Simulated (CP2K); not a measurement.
# CBr2F2 (dibromodifluoromethane): PBE/DZVP-MOLOPT-SR-GTH (core potential)

What is the vertical singlet–triplet gap of CBr2F2 (dibromodifluoromethane) at PBE/DZVP-MOLOPT-SR-GTH (core potential)? 

The results are computed with CP2K 2026.2.

2 further runs of the same task are left out: 2 that didn't finish.

**The experiment to reproduce.**

From NIST CCCBDB, for the gas: dipole moment 0.66 D.

The results are compared with them further down.

**1. The molecule**

CBr2F2: 5 atoms, total charge 0, spin state singlet. SMILES: `FC(F)(Br)Br`. Geometry: relaxed at PBE0-D4/def2-TZVP.

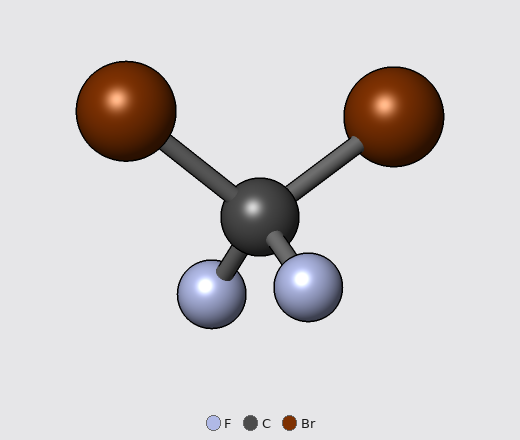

Viewed from a chosen angle; fluorine light blue, carbon dark grey, bromine brown.

**2. A single-point energy at PBE/DZVP-MOLOPT-SR-GTH (core potential)**

The input, qs.inp:

```
&GLOBAL
   PROJECT_NAME qs
   RUN_TYPE ENERGY
   PRINT_LEVEL MEDIUM
&END GLOBAL
&FORCE_EVAL
   METHOD QUICKSTEP
   &DFT
      BASIS_SET_FILE_NAME BASIS_MOLOPT
      POTENTIAL_FILE_NAME GTH_POTENTIALS
      &QS
         METHOD GPW
         EPS_DEFAULT 1.0E-10
      &END QS
      &MGRID
         CUTOFF 400
         REL_CUTOFF 50
         NGRIDS 4
      &END MGRID
      &POISSON
         PERIODIC NONE
         POISSON_SOLVER MULTIPOLE
      &END POISSON
      &SCF
         SCF_GUESS ATOMIC
         EPS_SCF 1.0E-06
         MAX_SCF 30
         &OT
            MINIMIZER DIIS
            PRECONDITIONER FULL_ALL
         &END OT
         &OUTER_SCF
            EPS_SCF 1.0E-06
            MAX_SCF 8
         &END OUTER_SCF
      &END SCF
      &XC
         &XC_FUNCTIONAL PBE
         &END XC_FUNCTIONAL
      &END XC
      &PRINT
         &MOMENTS
            PERIODIC F
            REFERENCE COM
            MAX_MOMENT 1
         &END MOMENTS
         &MO_CUBES
            NLUMO 5
            NHOMO -1
            WRITE_CUBE F
         &END MO_CUBES
         &HIRSHFELD OFF
         &END HIRSHFELD
      &END PRINT
   &END DFT
   &SUBSYS
      &CELL
         ABC 8.9 9.7 9.6
         PERIODIC NONE
      &END CELL
      &COORD
         F     -0.970400    -0.113400     0.986300
         C      0.004800    -0.087600     0.090900
         F      0.914800    -0.981400     0.446600
         Br    -0.709300    -0.561200    -1.642100
         Br     0.810000     1.669900     0.077000
      &END COORD
      &TOPOLOGY
         &CENTER_COORDINATES
         &END CENTER_COORDINATES
      &END TOPOLOGY
      &KIND F
         BASIS_SET DZVP-MOLOPT-SR-GTH-q7
         POTENTIAL GTH-PBE-q7
      &END KIND
      &KIND C
         BASIS_SET DZVP-MOLOPT-SR-GTH-q4
         POTENTIAL GTH-PBE-q4
      &END KIND
      &KIND Br
         BASIS_SET DZVP-MOLOPT-SR-GTH-q7
         POTENTIAL GTH-PBE-q7
      &END KIND
   &END SUBSYS
&END FORCE_EVAL
```

Launch:

```bash
$ OMP_NUM_THREADS=1 cp2k.psmp qs.inp > qs.out
```

Standard output:

```text
CP2K| version string:                                       CP2K version 2026.2
[...]
 GLOBAL| Method name                                                        CP2K
[...]
 GLOBAL| Run type                                                         ENERGY
[...]
 DFT| Spin restricted Kohn-Sham (RKS) calculation                            RKS
 DFT| Multiplicity                                                             1
[...]
 DFT| Charge                                                                   0
[...]
 FUNCTIONAL| PBE:
 QS| Method:                                                                 GPW
[...]
 QS| Density cutoff [a.u.]:                                                200.0
[...]
 QS| Relative density cutoff [a.u.]:                                        25.0
[...]
                             - Atoms:                                          5
[...]
                             - Spherical basis functions:                     65
[...]
 Number of electrons:                                                         32
[...]
     1 OT DIIS     0.15E+00    0.9     0.16636143       -78.8289941103 -7.88E+01
[...]
    26 OT DIIS     0.15E+00    1.0     0.00000074       -80.9794434931 -8.19E-11
  *** SCF run converged in    26 steps ***
[...]
  Overlap energy of the core charge distribution:               0.00000003184175
  Self energy of the core charge distribution:               -197.25045255917104
  Core Hamiltonian energy:                                     52.79398761847605
  Hartree energy:                                              79.71816789012745
  Exchange-correlation energy:                                -16.24114647440465
  Total energy:                                               -80.97944349313043
[...]
                     Mulliken Population Analysis
 #  Atom  Element  Kind  Atomic population                           Net charge
       1     F        1          7.037780                             -0.037780
       2     C        2          3.934013                              0.065987
       3     F        1          7.038060                             -0.038060
       4     Br       3          6.995384                              0.004616
       5     Br       3          6.994764                              0.005236
 # Total charge                             32.000000                 -0.000000
[...]
  Dipole moment [Debye]
    X=  0.1533046E-01 Y=  0.2150326E+00 Z= -0.2798836E+00  Total=      0.3532830
[...]
 HOMO - LUMO gap [eV] :    4.624579
 ENERGY| Total FORCE_EVAL ( QS ) energy [hartree]            -80.979443493130432
[...]
```

Run time: 27 s. Hardware: 1 thread of Arm Neoverse V1, shared host; peak memory 0.67 GiB.

**3. The triplet**

The input, molecule.xyz:

```xyz
5

F     -0.970400    -0.113400     0.986300
C      0.004800    -0.087600     0.090900
F      0.914800    -0.981400     0.446600
Br    -0.709300    -0.561200    -1.642100
Br     0.810000     1.669900     0.077000
```

The input, job.inp:

```
&GLOBAL
  PROJECT job
  RUN_TYPE ENERGY
  PRINT_LEVEL MEDIUM
&END GLOBAL

&FORCE_EVAL
  METHOD Quickstep
  &DFT
    BASIS_SET_FILE_NAME BASIS_MOLOPT
    POTENTIAL_FILE_NAME GTH_POTENTIALS
    CHARGE 0
    MULTIPLICITY 3
    UKS T
    &QS
      METHOD GPW
      EPS_DEFAULT 1.0E-10
    &END QS
    &MGRID
      CUTOFF 400
      REL_CUTOFF 50
      NGRIDS 4
    &END MGRID
    &POISSON
      PERIODIC NONE
      POISSON_SOLVER MULTIPOLE
    &END POISSON
    &SCF
      SCF_GUESS ATOMIC
      EPS_SCF 1.0E-06
      MAX_SCF 40
      &OT ON
        MINIMIZER DIIS
        PRECONDITIONER FULL_SINGLE_INVERSE
      &END OT
      &OUTER_SCF
        EPS_SCF 1.0E-06
        MAX_SCF 8
      &END OUTER_SCF
    &END SCF
    &XC
      &XC_FUNCTIONAL PBE
      &END XC_FUNCTIONAL
    &END XC
    &PRINT
      &MOMENTS
        PERIODIC F
        REFERENCE COM
        MAX_MOMENT 1
      &END MOMENTS
      &MO_CUBES
        NLUMO 1
        NHOMO -1
        WRITE_CUBE F
      &END MO_CUBES
      &HIRSHFELD OFF
      &END HIRSHFELD
    &END PRINT
  &END DFT
  &SUBSYS
    &CELL
      ABC [angstrom] 8.9 9.7 9.6
      PERIODIC NONE
    &END CELL
    &TOPOLOGY
      COORD_FILE_NAME molecule.xyz
      COORD_FILE_FORMAT XYZ
      &CENTER_COORDINATES
      &END CENTER_COORDINATES
    &END TOPOLOGY
    &KIND F
      BASIS_SET DZVP-MOLOPT-SR-GTH-q7
      POTENTIAL GTH-PBE-q7
    &END KIND
    &KIND C
      BASIS_SET DZVP-MOLOPT-SR-GTH-q4
      POTENTIAL GTH-PBE-q4
    &END KIND
    &KIND Br
      BASIS_SET DZVP-MOLOPT-SR-GTH-q7
      POTENTIAL GTH-PBE-q7
    &END KIND
  &END SUBSYS
&END FORCE_EVAL
```

Launch:

```bash
$ OMP_NUM_THREADS=1 cp2k.psmp job.inp > job.out
```

Standard output:

```text
CP2K| version string:                                       CP2K version 2026.2
[...]
 GLOBAL| Method name                                                        CP2K
[...]
 GLOBAL| Run type                                                         ENERGY
[...]
 DFT| Spin unrestricted (spin-polarized) Kohn-Sham calculation               UKS
 DFT| Multiplicity                                                             3
[...]
 DFT| Charge                                                                   0
[...]
 FUNCTIONAL| PBE:
 QS| Method:                                                                 GPW
[...]
 QS| Density cutoff [a.u.]:                                                200.0
[...]
 QS| Relative density cutoff [a.u.]:                                        25.0
[...]
                             - Atoms:                                          5
[...]
                             - Spherical basis functions:                     65
[...]
 Number of electrons:                                                         17
[...]
     1 OT DIIS     0.80E-01    1.5     0.07065044       -78.8551249409 -7.89E+01
[...]
    25 OT DIIS     0.80E-01    1.6     0.00000088       -80.8104590373 -2.04E-09
  *** SCF run converged in    25 steps ***
[...]
  Overlap energy of the core charge distribution:               0.00000003184175
  Self energy of the core charge distribution:               -197.25045255917104
  Core Hamiltonian energy:                                     53.11996801695273
  Hartree energy:                                              79.59813591911461
  Exchange-correlation energy:                                -16.27811044606556
  Total energy:                                               -80.81045903732752
[...]
                     Mulliken Population Analysis
 #  Atom  Element  Kind  Atomic population (alpha,beta) Net charge  Spin moment
       1     F        1         3.547150     3.532396    -0.079546     0.014754
       2     C        2         2.193579     1.762680     0.043741     0.430899
       3     F        1         3.547189     3.532443    -0.079632     0.014746
       4     Br       3         3.856039     3.086199     0.057761     0.769840
       5     Br       3         3.856043     3.086281     0.057676     0.769762
 # Total charge and spin       17.000000    15.000000    -0.000000     2.000000
[...]
  Dipole moment [Debye]
    X=  0.1141574E-01 Y=  0.1672600E+00 Z= -0.2281013E+00  Total=      0.2830838
[...]
 HOMO - LUMO gap [eV] :    0.313435
 ENERGY| Total FORCE_EVAL ( QS ) energy [hartree]            -80.810459037327519
[...]
```

Wall time 4.9 min (1 thread of Arm Neoverse V1, shared host); peak memory 0.84 GiB.

**4. Outcome**

Level: PBE/DZVP-MOLOPT-SR-GTH (core potential).

```
                                        quantity         value
                           singlet: total energy  -80.97944 Eh
                          singlet: dipole moment        0.35 D
                            singlet: HOMO energy      -7.11 eV
                            singlet: LUMO energy      -2.48 eV
                          singlet: HOMO–LUMO gap       4.62 eV
                           triplet: total energy  -80.81046 Eh
                          triplet: dipole moment        0.28 D
     triplet: HOMO energy (highest over α and β)      -2.48 eV
                                   triplet: ⟨S²⟩         2.003
vertical energy of the triplet above the singlet      4.598 eV
```

What this shows: At this shape the triplet lies 4.60 eV (106 kcal/mol) above the singlet. At PBE/DZVP-MOLOPT-SR-GTH: The measured dipole moment is 0.66 D (NIST CCCBDB); the computed value is 0.31 D (46 %) too low.
